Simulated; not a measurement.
## ScAl₃: single-point calculation

System: ScAl₃ (Pmm2, 4 atoms in the cell).
Method: DFT PBE, scalar-relativistic, plane waves, PAW, no spin polarisation.

The structure derives from a Materials Project entry. Figures and captions count atoms from 1; the log counts them from 0 in places.

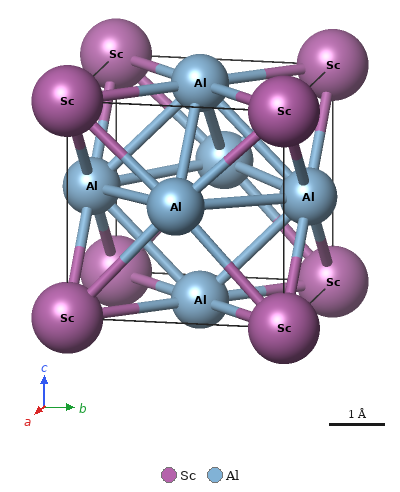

Figure 1. The structure as given in the input (ball-and-stick view of the cell of the calculation, set on other vectors, seen slightly off an axis).

Input
```yaml
crystal:
  lattice:
    - [4.08780657, 0.0, 0.0]
    - [0.0, 4.08780657, 0.0]
    - [0.0, 0.0, 4.08780657]
  atoms:
    - { symbol: Sc, position: [0.0, 0.0, 0.0] }
    - { symbol: Al, position: [0.5366944956, 0.0, 0.5] }
    - { symbol: Al, position: [0.0, 0.5, 0.5] }
    - { symbol: Al, position: [0.5, 0.5, 0.0] }
basis:
  ecutwfc: 500
  fft_grid_basis: typed
kpoints:
  mp_grid: { grid: [8, 8, 8] }
hamiltonian:
  xc: pbe
  pseudopotentials: { kind: paw }
scf:
  occupations: { method: gaussian, width: 0.05 }
output:
  forces: true
  stress: true
  eigenvalues: true
  bader: true
  write_density: true
  volumetric_format: npy
```

Hardware: 1 thread of Arm Neoverse V2, 112 GiB of memory available, shared host.

Launch command:
```bash
dft run input.yaml --threads 1 --pin off --max-ram 2560MiB --backend cpu --events-out ev --progress --plain --runs-dir out
```

Output
```
Engine: dft, aarch64-unknown-linux-gnu
Pseudopotentials: kind: paw
Pseudopotential: Sc, paw, valence charge 11, recommended cutoff 420 eV (normal), Sc.paw
Pseudopotential: Al, paw, valence charge 3, recommended cutoff 420 eV (normal), Al.paw
Functional definition: PBE
  parameter kappa = 0.804
  parameter beta = 0.06672455060314922
  exchange = pbe_x(kappa = kappa, mu = beta*pi^2/3)
  correlation = pbe_c(beta = beta)
Crystal: 4 atoms, lattice volume = 68.308 Å³
Basis set: ecut = 500 eV, 1743 PW (Γ), exchange–correlation on 60×60×60 points (8 copies of the dense FFT grid, shifted against one another)
Bands: 14, of which v1, the nominal top of the filled ones, is band 10 counted from 1 (9 counted from 0)
Symmetry: 4 space group operations
Space group: Pmm2 (ITA 25), of the structure as read, at distance tolerance 4.1e-5 Å
k-points: 125 of 512 (time reversal used)
Non-local potential: Sc, projectors of the file, l = 0: 3, l = 1: 2, l = 2: 3, l = 3: 1
Non-local potential: Al, projectors of the file, l = 0: 2, l = 1: 2, l = 2: 1
PAW form: soft (Blöchl's): semilocal exchange-correlation on the pseudo side does not see the compensation charge
PAW one-centre angular grid: Sc, 590 points (default); XC on 64 Gauss nodes
PAW one-centre angular grid: Al, 110 points (default); XC on 64 Gauss nodes
Initial density: superposition of atomic densities (neutral atoms: chi_scale 0, normalization atom), corrected by the library's trained network
Initial wavefunctions: pseudopotential atomic-orbital guess
Functional: x = pbe(κ = 0.804, μ = 0.2195149727645171), c = pbe(β = 0.06672455060314922)
SCF iter   1: F=—  HF=-3750.065157 eV  |F-HF|=—  |Δ(HF+E_count)|=         —  Δρ=3.01e-3  dr2=1.95e-2  ethr=1.77e-3  ⟨swp⟩=5.6  Hψ=10436  notcnv=0
preconditioner: auto → Kerker (q_TF=auto, 2.223 Å⁻¹)  [metal: Δε(μ)=0.048 eV  Ē_g=5.563 eV  σ=0.050 eV  W_gap=0.49  n_scr=18 (ndim 8)  ℏωp=15.6 eV  f_vac=0.000  D(μ)=1.67/eV (n_scr^D=6)]
SCF iter   2: F=—  HF=-3750.061505 eV  |F-HF|=—  |Δ(HF+E_count)|=   3.65e-3  Δρ=1.50e-3  dr2=4.00e-3  ethr=9.76e-5  ⟨swp⟩=1.9  Hψ=3047  notcnv=0  defer=18
SCF iter   3: F=—  HF=-3750.060474 eV  |F-HF|=—  |Δ(HF+E_count)|=   1.03e-3  Δρ=5.78e-4  dr2=6.39e-4  ethr=2.00e-5  ⟨swp⟩=2.2  Hψ=2448  notcnv=0  defer=18
SCF iter   4: F=—  HF=-3750.060294 eV  |F-HF|=—  |Δ(HF+E_count)|=   1.80e-4  Δρ=1.12e-4  dr2=1.01e-5  ethr=3.20e-6  ⟨swp⟩=2.0  Hψ=2424  notcnv=0  defer=18
SCF iter   5: F=—  HF=-3750.060247 eV  |F-HF|=—  |Δ(HF+E_count)|=   4.72e-5  Δρ=2.22e-5  dr2=2.42e-7  ethr=5.06e-8  ⟨swp⟩=2.0  Hψ=2327  notcnv=0  defer=18
SCF iter   6: F=-3750.060247 eV  HF=-3750.060247 eV  |F-HF|=1.41e-9  |Δ(HF+E_count)|=   5.90e-8  Δρ=3.36e-6  dr2=6.48e-9  ethr=5.00e-10  ⟨swp⟩=5.5  Hψ=7482  notcnv=0
SCF 1 converged in 6 iterations: F = -3750.060247 eV  dr2 = 6.48e-9
  greatest PAW one-centre occupation: 0.998 electrons in one spin orbital (limit 2), on the Sc atom at site 0 (counted from 0), in its partial waves of l = 0
```

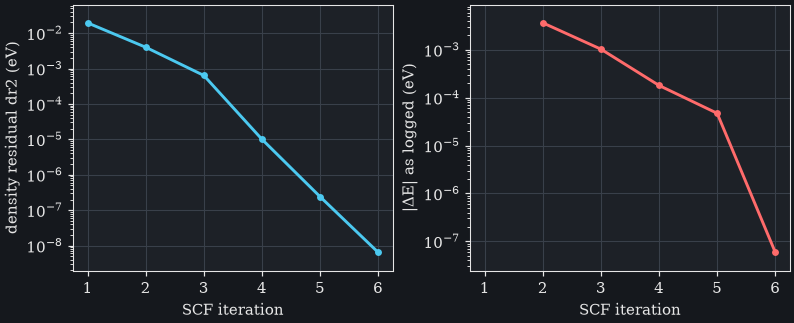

Figure 2. Convergence of the self-consistent field: density residual dr2 and size of the energy change against the SCF iteration. The residual falls at every step.

```
SCF converged after 6 iterations
Free energy (F): -3750.060247 eV
Harris-Foulkes:  -3750.060247 eV  (|F-HF|=1.41e-9)
Internal energy: -3750.057478 eV  (E = F + TS)
E sigma→0 (E₀):  -3750.058862 eV
Entropy (-TS):   -0.002769 eV (-0.692 meV/atom)
Fermi energy:    9.267376 eV
--- Per-component energies (eV) ---
  E_band       = -124.986083
  E_kinetic    = 333.534893
  E_local      = -1008.021436  (includes V_loc(G=0)·N_el)
  E_nonlocal   = 114.980724
  E_hartree    = 390.698363
  E_xc         = -225.226710
  E_vxc        = -218.338886  (∫ρ·V_xc dr)
  E_paw        = -2358.622931  (= ΣΔE_a)
  E_vpaw       = -128.539937  (= ΣTr[D̂ρ^β])
  E_aug_tail   = 0.000002  (compensation charges beyond the density's cutoff)
  E_ewald      = -997.400382
  E_smearing   = -0.002769  (= −TS)
  E_closure    = -0.000000  (closes the sum)
  Σ components = -3750.060247   (vs F -3750.060247, Δ=0.00e0)
--- Forces (eV/Å), atoms counted from 1 ---
  atom   1  Sc     0.65309284     0.00000000     0.00000000
  atom   2  Al    -0.96280822     0.00000000     0.00000000
  atom   3  Al     0.28630905     0.00000000     0.00000000
  atom   4  Al     0.02340342     0.00000000     0.00000000
  max |Σ_I F_I| component: 2.91e-6 eV/Å
--- Stress (GPa, compression-positive) ---
        1.629141       0.000000       0.000000
        0.000000       1.419768       0.000000
        0.000000       0.000000       1.674823
  P = ⅓ Tr σ = 1.5746 GPa (15.746 kbar)
--- Band table (eV; the first three rows and the last of 125) ---
  k-point 0: bands = ["-39.7117", "-18.4194", "-18.4153", "-18.4126", "-0.7776", "6.5611", "6.6388", "7.4190", "7.4268", "7.4922", "10.4861", "10.5462", "10.5465", "10.5641"]
  k-point 1: bands = ["-39.7115", "-18.4242", "-18.4149", "-18.4122", "-0.6341", "5.5502", "6.7516", "7.4355", "7.4598", "8.1169", "10.4433", "10.4616", "10.6116", "11.0880"]
  k-point 2: bands = ["-39.7111", "-18.4357", "-18.4140", "-18.4114", "-0.2109", "4.1121", "7.0733", "7.4711", "7.5034", "8.8981", "10.3077", "10.3193", "10.7265", "11.6682"]
  k-point 124: bands = ["-39.7081", "-18.4432", "-18.4387", "-18.4361", "4.3500", "4.4293", "4.4546", "4.8649", "6.2886", "6.3075", "6.3082", "10.1965", "11.8558", "11.8797"]
--- Bader charges: 4 sites ---
  site symbol  charge [e]  shift [e]
     0     Sc      1.1486     0.0000
     1     Al     -0.4166     0.0001
     2     Al     -0.3589     0.0001
     3     Al     -0.3731     0.0000
  estimated error of the sums over rays = 7.0e-4 e
```

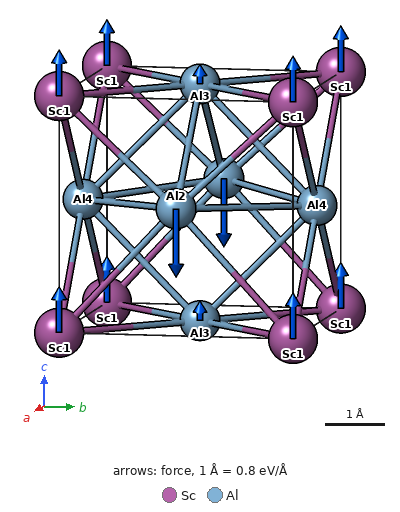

Figure 3. Forces on the atoms as blue arrows (ball-and-stick view of the cell of the calculation, set on other vectors, seen slightly off an axis; atoms are numbered from 1 in the order of the input); the smallest are left out. The largest act on Al2 (0.96 eV/Å); Sc1 (0.65 eV/Å). The geometry is not a stationary point of this energy.

Key numbers

| quantity | value |
| --- | --- |
| outcome | converged |
| space group (tolerance 0.01 Å) | Pmm2 (25) |
| electrons treated | 20 |
| free energy | −3750.0602 eV |
| Fermi energy | 9.267 eV |
| gap on the k-point mesh | none (metallic) |
| pressure | 1.57 GPa |
| largest force (length of the vector) | 0.963 eV/Å |
| wall time | 49 s |
| peak memory | 0.44 GiB |
